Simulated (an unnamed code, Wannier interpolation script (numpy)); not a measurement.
**Ag: Hall response at cheaper and tighter settings**

Cheaper and tighter settings are run for Ag. Which results move, and what do they cost?

Calculated with the unnamed code; PBEsol, plane waves, spinors with spin–orbit coupling; Wannier interpolation.

## (1) The structure

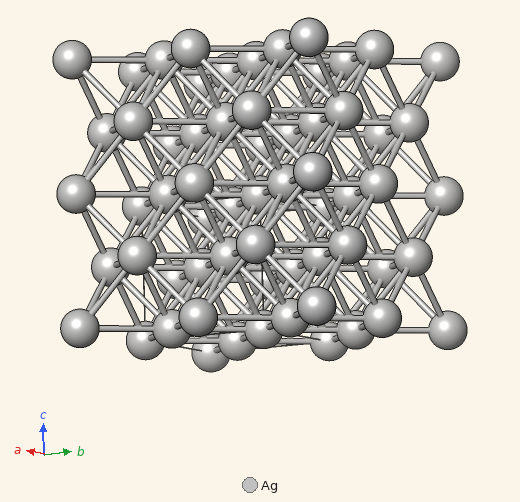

The cell as given, from a free direction (silver light grey). 2×2×2 cells are drawn. This picture shows the conventional cell, with its axes. Some periodic images of atoms are drawn too.

The cell is taken from the Crystallography Open Database. 

## (2) The state with spin–orbit coupling, the unnamed code

Without spin–orbit coupling the spin Hall conductivity of a non-magnetic crystal vanishes, so the run uses two-component states. It also sets the energy scale for the windows of the Wannier step. A path through the zone is solved too, as a test for the model.

The input, input.yaml:

```yaml
crystal:
  lattice:
    - [0.0, 2.04275, 2.04275]
    - [2.04275, 0.0, 2.04275]
    - [2.04275, 2.04275, 0.0]
  atoms:
    - { symbol: Ag, position: [0.0, 0.0, 0.0] }
kpoints:
  mp_grid: { grid: [7, 7, 7] }
  band_path:
    path:
      - [0.0, 0.0, 0.0]
      - [0.5, 0.0, 0.5]
      - [0.625, 0.25, 0.625]
      - [0.375, 0.375, 0.75]
      - [0.0, 0.0, 0.0]
      - [0.5, 0.5, 0.5]
    npoints: 15
scf:
  occupations: { method: fermi_dirac, width: 0.05 }
  n_extra_bands: 9
  max_iter: 120
hamiltonian:
  xc: pbesol
magnetization:
  noncollinear: true
  spin_orbit: true
output:
  write_bands: true
  eigenvalues: true
checkpoint:
  write: ck
```

On the command line:

```sh
> dft run input.yaml --threads 2 --pin off --max-ram 5120MiB --backend cpu --events-out ev --progress --plain --runs-dir out
```

Numbers of over 12 decimals in the logs are rounded to 6 here.

The log of the run:

```text
scf.n_extra_bands = 9 over 19 filled bands (N_el = 19.0): the run solves 28 bands
Engine: dft, aarch64-unknown-linux-gnu
Pseudopotentials: kind: paw_fr
Pseudopotential: Ag, paw_fr, valence charge 19, recommended cutoff 420 eV (normal), Ag.paw#standard-fr
Functional definition: PBEsol
  exchange = pbesol_x
  correlation = pbesol_c
[...]
k-point 0: bands = [... 15 lower, 12.6410, 13.5383, 13.5383, 13.5383, 13.5383, 33.0088, 33.0088, 36.3308, ... 5 higher]
  k-point 1: bands = [... 15 lower, 12.7556, 13.4482, 13.4482, 13.5587, 13.5587, 32.1343, 32.1343, 33.9970, ... 5 higher]
  k-point 2: bands = [... 15 lower, 12.9646, 13.6714, 13.6714, 13.8766, 13.8766, 26.8823, 26.8823, 33.3679, ... 5 higher]
  k-point 19: bands = [... 15 lower, 13.5391, 14.3666, 14.3666, 21.9005, 21.9005, 22.5758, 22.5758, 24.4920, ... 5 higher]
[key lines of the parts left out:]
SCF converged after 6 iterations
Magnetization: |M| = 0.0000 μB,  M = (+0.0000, +0.0000, +0.0000) μB
Free energy (F): -7524.606658 eV
Fermi energy:    17.504248 eV
```

Elapsed: 2.8 s, on 2 threads of Arm Neoverse V1, shared host; peak memory 0.32 GiB; 5.1 s of CPU time.

Read from the output:

```yaml
fermi_energy: 17.50 eV
```

The run, held to time reversal, converged; its Fermi energy lies at 17.50 eV on this program's zero.

## (3) Wannier functions

The dense sums are done on a tight-binding model made from this coarse mesh. The frozen window covers the Fermi energy, where the model has to be best; the outer window reaches high to give the trial orbitals states to project on.

Trial orbitals: Ag 5s, Ag 5p and Ag 4d (18 spinor functions). The windows are counted from the Fermi energy of the run before: outer to 37.6 eV above it, frozen to 2.0 eV.

input.yaml, the sections that differ from step 2:

```yaml
kpoints:
  mp_grid: { grid: [7, 7, 7] }
checkpoint:
  read: ck
output:
  wannier:
    kmesh: [5, 5, 5]
    projections:
      - { species: Ag, l: s, shell: 5 }
      - { species: Ag, l: p, shell: 5 }
      - { species: Ag, l: d, shell: 4 }
    seedname: w
    disentanglement: { window: [9.18, 55.06], frozen_window: [9.18, 19.5] }
# crystal, scf, hamiltonian, magnetization: as in step 2
```

The log of the run:

```text
Ag: the file doesn't list 5p, so it is added from the neutral free atom; the dataset's partial waves leave at most 1.1e-2 of an orbital's norm unspanned inside its sphere
[...]
Crystal: 1 atoms, lattice volume = 17.048 Å³
Basis set: ecut = 420 eV, 331 PW (Γ)
Bands: 28, of which v1, the nominal top of the filled ones, is band 19 counted from 1 (18 counted from 0)
[...]
k-point 0: bands = [... 15 lower, 12.6411, 13.5383, 13.5383, 13.5383, 13.5383, 33.0088, 33.0088, 36.3308, ... 5 higher]
  k-point 1: bands = [... 15 lower, 12.7556, 13.4483, 13.4483, 13.5588, 13.5588, 32.1343, 32.1343, 33.9970, ... 5 higher]
  k-point 2: bands = [... 15 lower, 12.9646, 13.6714, 13.6714, 13.8766, 13.8766, 26.8823, 26.8823, 33.3679, ... 5 higher]
  k-point 19: bands = [... 15 lower, 13.5391, 14.3666, 14.3666, 21.9005, 21.9005, 22.5758, 22.5758, 24.4921, ... 5 higher]
[key lines of the parts left out:]
SCF converged after 2 iterations
Magnetization: |M| = 0.0000 μB,  M = (+0.0000, +0.0000, +0.0000) μB
Free energy (F): -7524.606658 eV
Fermi energy:    17.504251 eV
```

The job ended after 6.2 s (2 threads; peak memory 0.43 GiB).

The run wrote the overlaps, projections and energies for the next step.

## (4) Berry-phase sums

The spin Berry curvature peaks sharply where spin–orbit coupling splits states near the Fermi energy, so the sum is repeated on finer meshes, and a temperature smooths the occupation step.

A script picks the subspace from the projections, lowers the spread by a short descent, and takes spin and orbital operators from the orthonormalised projections. Pairs of states closer than 0.02 eV are damped in the spin and orbital sums (the key broadening serves the optics alone). Meshes are rounded to multiples of the Wannier mesh, and the results are averaged over the point group, which imposes its zeros and equalities. The tops of the windows are set anew from the energies on the Wannier mesh. 

The input, berry.in:

```
seed = w
model = projections
fermi_energy = 17.50425
temperature = 300
threads = 2
electrons = 11
meshes = 35 35 35  70 70 70  105 105 105
reduce_mesh = true
outer_window = 9.18 51.53
frozen_window = 9.18 19.50
subspace_iterations = 15
spread_steps = 150
start = atomic
broadening = 0.1
bands_file = bands.tsv
path = 0 0 0  0.5 0 0.5  0.625 0.25 0.625  0.375 0.375 0.75  0 0 0  0.5 0.5 0.5
check_window = 1.5
```

On the command line:

```sh
> python berry.py berry.in
```

The log of the run:

```text
Wannier interpolation of Berry-phase quantities

 bands 46, functions 18, k-points 125 (5 5 5), neighbours 8
 states in the outer window: 28 to 34; frozen: 10 to 12
 subspace: Omega_I = 13.2903 A^2 after 15 iterations; least singular value of the projections 8.93e-02; spread descent 14 steps; share on the trial orbitals 0.9928
 total spread 21.6172 A^2
   n      centre (A)                     spread (A^2)
   1    0.0000    0.0000    0.0000     1.6668
   2    0.0000    0.0000    0.0000     1.6668
   3    0.0000    0.0000    0.0000     2.0267
   4    0.0000    0.0000    0.0000     2.0267
   5    0.0000    0.0000    0.0000     2.0267
   6    0.0000    0.0000    0.0000     2.0267
[...]
sums are averaged over 96 operations of the point group (48 with time reversal)
 Fermi level of the model for 11 electrons at 300 K: 17.1884 eV (-316 meV from the typed one)

 bands on the path within 1.5 eV of the Fermi level: miss against the run's own, r.m.s. 151.2 meV, largest 437 meV (42 levels)
 model ready after 5 s

 anomalous Hall conductivity at the Fermi level (S/cm)
   mesh            T = 0: yz          zx          xy    |  T: yz          zx          xy       seconds   points summed
   35   35   35          0.0         0.0         0.0  |         0.0         0.0         0.0      12.5     42875
   70   70   70          0.0         0.0         0.0  |         0.0         0.0         0.0       3.9     13000
  105  105  105          0.0         0.0         0.0  |         0.0         0.0         0.0      10.3     35750
 mesh 35 35 35: spin Hall z:xy x:yz y:zx      58.4      58.4      58.4; orbital    -765.3    -765.3    -765.3; Nernst   0.000   0.000   0.000
 mesh 70 70 70: spin Hall z:xy x:yz y:zx      58.4      58.4      58.4; orbital    -766.1    -766.1    -766.1; Nernst   0.000   0.000   0.000
 mesh 105 105 105: spin Hall z:xy x:yz y:zx      58.3      58.3      58.3; orbital    -764.8    -764.8    -764.8; Nernst   0.000   0.000   0.000
 largest part removed by the averaging on the shifted mesh 35 35 35 (noise of model and mesh): ahc 0, shc 0, ohc 2

 at the Fermi level, T = 300 K: states below 11.000, density of states 0.268 /eV a cell
[...]
plasma energies xx yy zz (eV):    9.221    9.221    9.221
[...]
spin Hall conductivity ((hbar/e) S/cm); rows current, columns field
   x         0.0        0.0        0.0
             0.0        0.0       58.3
             0.0      -58.3        0.0
   y         0.0        0.0      -58.3
             0.0        0.0        0.0
            58.3        0.0        0.0
   z         0.0       58.3        0.0
           -58.3        0.0        0.0
             0.0        0.0        0.0
 orbital (atom-centred) Hall conductivity ((hbar/e) S/cm); rows current, columns field
   x         0.0        0.0        0.0
             0.0        0.0     -764.8
             0.0      764.8        0.0
   y         0.0        0.0      764.8
             0.0        0.0        0.0
          -764.8        0.0        0.0
   z         0.0     -764.8        0.0
           764.8        0.0        0.0
             0.0        0.0        0.0
[...]
done after 31 s
```

Wall time 32 s (2 threads); peak memory 0.22 GiB; 60 s of CPU time.

The model misses the run's bands near the Fermi energy by more than 50 meV r.m.s. or 400 meV, so its sums are not taken as properties.

Read from the output:

```
least singular value of the projections            : 0.08927
miss along the path near the Fermi energy, r.m.s.  : 0.1512 eV
miss along the path near the Fermi energy, largest : 0.4367 eV
```

## (5) The state with spin–orbit coupling, the unnamed code

The chain is run anew with the self-consistent mesh, the Wannier mesh and the top of the frozen window raised together, so their effects aren't told apart.

input.yaml, the sections that differ from step 3:

```yaml
kpoints:
  mp_grid: { grid: [9, 9, 9] }
  band_path:
    path:
      - [0.0, 0.0, 0.0]
      - [0.5, 0.0, 0.5]
      - [0.625, 0.25, 0.625]
      - [0.375, 0.375, 0.75]
      - [0.0, 0.0, 0.0]
      - [0.5, 0.5, 0.5]
    npoints: 15
output:
  write_bands: true
  eigenvalues: true
checkpoint:
  write: ck
# crystal, scf, hamiltonian, magnetization: as in step 3
```

On the command line:

```sh
> dft run input.yaml --threads 2 --pin off --max-ram 5120MiB --backend cpu --events-out ev --progress --plain --runs-dir out
```

The log of the run:

```text
[...]
Crystal: 1 atoms, lattice volume = 17.048 Å³
Basis set: ecut = 420 eV, 331 PW (Γ)
Bands: 28, of which v1, the nominal top of the filled ones, is band 19 counted from 1 (18 counted from 0)
Symmetry: 48 space group operations + 48 with time reversal
[...]
k-points: 35 of 729
Projection manifold: j_resolved (fully-relativistic pseudo-atomic orbitals)
[...]
k-point 0: bands = [... 15 lower, 12.6381, 13.5352, 13.5352, 13.5352, 13.5352, 33.0085, 33.0085, 36.3307, ... 5 higher]
  k-point 1: bands = [... 15 lower, 12.7031, 13.4720, 13.4720, 13.5393, 13.5393, 32.8186, 32.8186, 34.3645, ... 5 higher]
  k-point 2: bands = [... 15 lower, 12.8498, 13.4709, 13.4709, 13.6808, 13.6808, 29.3170, 29.3170, 33.7606, ... 5 higher]
  k-point 34: bands = [... 15 lower, 13.5590, 14.4185, 14.4185, 21.1515, 21.1515, 23.9622, 23.9622, 24.7968, ... 5 higher]
[key lines of the parts left out:]
SCF converged after 6 iterations
Magnetization: |M| = 0.0000 μB,  M = (+0.0000, +0.0000, +0.0000) μB
Free energy (F): -7524.574759 eV
Fermi energy:    17.441409 eV
```

Run time: 3.3 s. Hardware: 2 threads; peak memory 0.33 GiB; 6.1 s of CPU time.

Numbers from this step:

| Item | Value |
| --- | --- |
| Fermi energy | 17.44 eV |

The run, held to time reversal, converged; its Fermi energy lies at 17.44 eV on this program's zero.

Against the run before, the free energy moves by 32 meV an atom.

## (6) Wannier functions

The Wannier step is made anew for this run.

Trial orbitals: Ag 5s, Ag 5p and Ag 4d (18 spinor functions). The windows are counted from the Fermi energy of the run before: outer to 37.6 eV above it, frozen to 3.0 eV.

input.yaml, the sections that differ from step 5:

```yaml
kpoints:
  mp_grid: { grid: [9, 9, 9] }
checkpoint:
  read: ck
output:
  wannier:
    kmesh: [6, 6, 6]
    projections:
      - { species: Ag, l: s, shell: 5 }
      - { species: Ag, l: p, shell: 5 }
      - { species: Ag, l: d, shell: 4 }
    seedname: w
    disentanglement: { window: [9.18, 55.0], frozen_window: [9.18, 20.44] }
# crystal, scf, hamiltonian, magnetization: as in step 5
```

The log of the run:

```text
[...]
Crystal: 1 atoms, lattice volume = 17.048 Å³
Basis set: ecut = 420 eV, 331 PW (Γ)
Bands: 28, of which v1, the nominal top of the filled ones, is band 19 counted from 1 (18 counted from 0)
Symmetry: 48 space group operations + 48 with time reversal
[...]
k-points: 35 of 729
Projection manifold: j_resolved (fully-relativistic pseudo-atomic orbitals)
[...]
k-point 0: bands = [... 15 lower, 12.6381, 13.5353, 13.5353, 13.5353, 13.5353, 33.0085, 33.0085, 36.3307, ... 5 higher]
  k-point 1: bands = [... 15 lower, 12.7032, 13.4720, 13.4720, 13.5393, 13.5393, 32.8186, 32.8186, 34.3645, ... 5 higher]
  k-point 2: bands = [... 15 lower, 12.8499, 13.4710, 13.4710, 13.6808, 13.6808, 29.3170, 29.3170, 33.7606, ... 5 higher]
  k-point 34: bands = [... 15 lower, 13.5590, 14.4185, 14.4185, 21.1515, 21.1515, 23.9623, 23.9623, 24.7968, ... 5 higher]
[key lines of the parts left out:]
SCF converged after 2 iterations
Magnetization: |M| = 0.0000 μB,  M = (+0.0000, +0.0000, +0.0000) μB
Free energy (F): -7524.574759 eV
Fermi energy:    17.441414 eV
```

It took 9.8 s on 2 threads; peak memory 0.57 GiB.

The run wrote the overlaps, projections and energies for the next step.

## (7) Berry-phase sums

The script again builds its own model from the overlaps and sums it.

The input, berry.in:

```
seed = w
model = projections
fermi_energy = 17.44141
temperature = 300
threads = 2
electrons = 11
meshes = 36 36 36  72 72 72  108 108 108
reduce_mesh = true
outer_window = 9.18 51.52
frozen_window = 9.18 20.44
subspace_iterations = 15
spread_steps = 150
start = atomic
broadening = 0.2
bands_file = bands.tsv
path = 0 0 0  0.5 0 0.5  0.625 0.25 0.625  0.375 0.375 0.75  0 0 0  0.5 0.5 0.5
check_window = 1.5
```

On the command line:

```sh
> python berry.py berry.in
```

The log of the run:

```text
Wannier interpolation of Berry-phase quantities

 bands 46, functions 18, k-points 216 (6 6 6), neighbours 8
 states in the outer window: 26 to 36; frozen: 10 to 12
 subspace: Omega_I = 13.6353 A^2 after 15 iterations; least singular value of the projections 8.88e-02; spread descent 15 steps; share on the trial orbitals 0.9925
 total spread 22.1629 A^2
   n      centre (A)                     spread (A^2)
   1    0.0000    0.0000    0.0000     1.6965
   2    0.0000    0.0000    0.0000     1.6965
   3    0.0000    0.0000    0.0000     2.0940
   4    0.0000    0.0000    0.0000     2.0940
   5    0.0000    0.0000    0.0000     2.0940
   6    0.0000    0.0000    0.0000     2.0940
[...]
sums are averaged over 96 operations of the point group (48 with time reversal)
 Fermi level of the model for 11 electrons at 300 K: 17.1891 eV (-252 meV from the typed one)

 bands on the path within 1.5 eV of the Fermi level: miss against the run's own, r.m.s. 35.5 meV, largest 83 meV (46 levels)
 model ready after 7 s

 anomalous Hall conductivity at the Fermi level (S/cm)
   mesh            T = 0: yz          zx          xy    |  T: yz          zx          xy       seconds   points summed
   36   36   36          0.0         0.0         0.0  |         0.0         0.0         0.0      14.2     46656
   72   72   72          0.0         0.0         0.0  |         0.0         0.0         0.0       4.9     15552
  108  108  108          0.0         0.0         0.0  |         0.0         0.0         0.0      12.2     42120
 mesh 36 36 36: spin Hall z:xy x:yz y:zx      58.3      58.3      58.3; orbital    -801.0    -801.0    -801.0; Nernst   0.000   0.000   0.000
 mesh 72 72 72: spin Hall z:xy x:yz y:zx      58.4      58.4      58.4; orbital    -801.6    -801.6    -801.6; Nernst   0.000   0.000   0.000
 mesh 108 108 108: spin Hall z:xy x:yz y:zx      58.3      58.3      58.3; orbital    -801.1    -801.1    -801.1; Nernst   0.000   0.000   0.000
 largest part removed by the averaging on the shifted mesh 36 36 36 (noise of model and mesh): ahc 0, shc 0, ohc 2

 at the Fermi level, T = 300 K: states below 11.000, density of states 0.277 /eV a cell
[...]
plasma energies xx yy zz (eV):    9.164    9.164    9.164
[...]
spin Hall conductivity ((hbar/e) S/cm); rows current, columns field
   x         0.0        0.0        0.0
             0.0        0.0       58.3
             0.0      -58.3        0.0
   y         0.0        0.0      -58.3
             0.0        0.0        0.0
            58.3        0.0        0.0
   z         0.0       58.3        0.0
           -58.3        0.0        0.0
             0.0        0.0        0.0
 orbital (atom-centred) Hall conductivity ((hbar/e) S/cm); rows current, columns field
   x         0.0        0.0        0.0
             0.0        0.0     -801.1
             0.0      801.1        0.0
   y         0.0        0.0      801.1
             0.0        0.0        0.0
          -801.1        0.0        0.0
   z         0.0     -801.1        0.0
           801.1        0.0        0.0
             0.0        0.0        0.0
[...]
done after 38 s
```

Run time: 39 s. Hardware: 2 threads; peak memory 0.33 GiB; 72 s of CPU time.

The model's Fermi energy had to move by over 0.25 eV to hold the electrons, so its sums are not taken as properties.

This step gave:

- least singular value of the projections: 0.08880
- miss along the path near the Fermi energy, r.m.s.: 0.03548 eV
- miss along the path near the Fermi energy, largest: 0.08265 eV

## (8) Self-consistent run, the unnamed code

The chain is run anew with the self-consistent mesh, the Wannier mesh and the top of the frozen window raised together, so their effects aren't told apart.

input.yaml, the sections that differ from step 6:

```yaml
kpoints:
  mp_grid: { grid: [11, 11, 11] }
  band_path:
    path:
      - [0.0, 0.0, 0.0]
      - [0.5, 0.0, 0.5]
      - [0.625, 0.25, 0.625]
      - [0.375, 0.375, 0.75]
      - [0.0, 0.0, 0.0]
      - [0.5, 0.5, 0.5]
    npoints: 15
output:
  write_bands: true
  eigenvalues: true
checkpoint:
  write: ck
# crystal, scf, hamiltonian, magnetization: as in step 6
```

On the command line:

```sh
> dft run input.yaml --threads 2 --pin off --max-ram 5120MiB --backend cpu --events-out ev --progress --plain --runs-dir out
```

The log of the run:

```text
[...]
Crystal: 1 atoms, lattice volume = 17.048 Å³
Basis set: ecut = 420 eV, 331 PW (Γ)
Bands: 28, of which v1, the nominal top of the filled ones, is band 19 counted from 1 (18 counted from 0)
Symmetry: 48 space group operations + 48 with time reversal
[...]
k-points: 56 of 1331
Projection manifold: j_resolved (fully-relativistic pseudo-atomic orbitals)
[...]
k-point 0: bands = [... 15 lower, 12.6312, 13.5287, 13.5287, 13.5287, 13.5287, 33.0066, 33.0066, 36.3307, ... 5 higher]
  k-point 1: bands = [... 15 lower, 12.6715, 13.4837, 13.4837, 13.5285, 13.5285, 32.9836, 32.9836, 34.8198, ... 5 higher]
  k-point 2: bands = [... 15 lower, 12.8083, 13.4255, 13.4255, 13.5933, 13.5933, 30.8285, 30.8285, 33.8814, ... 5 higher]
  k-point 55: bands = [... 15 lower, 13.5245, 14.4387, 14.4387, 22.4176, 22.4176, 22.7206, 22.7206, 24.4519, ... 5 higher]
[key lines of the parts left out:]
SCF converged after 6 iterations
Magnetization: |M| = 0.0000 μB,  M = (+0.0000, +0.0000, +0.0000) μB
Free energy (F): -7524.559696 eV
Fermi energy:    17.375949 eV
```

It took 3.9 s on 2 threads; peak memory 0.33 GiB; 7.3 s of CPU time.

This step gave:

```yaml
fermi_energy: 17.38 eV
```

The run, held to time reversal, converged; its Fermi energy lies at 17.38 eV on this program's zero.

Against the run before, the free energy moves by 15 meV an atom.

[end of part 1 of 2]

[Logs and program files are shortened in this print: banners, set-up blocks, solver, clock and traceback lines can be left out without a mark of their own.]

[Logs are printed without paths, hosts, clocks, repeated set-up lines and the standing remarks that a program may print on its own settings, such as how far it seeks lower states.]

[Hosts, paths, dates, database ids (printed as entryN), source tags and the programs' standing remarks are cut or masked in the printed files.]

[Where a cell is said to come from a database of computed structures, the database is the Materials Project.]

[Lattice constants of own cells that a recipe calls measured were typed without a cited source.]
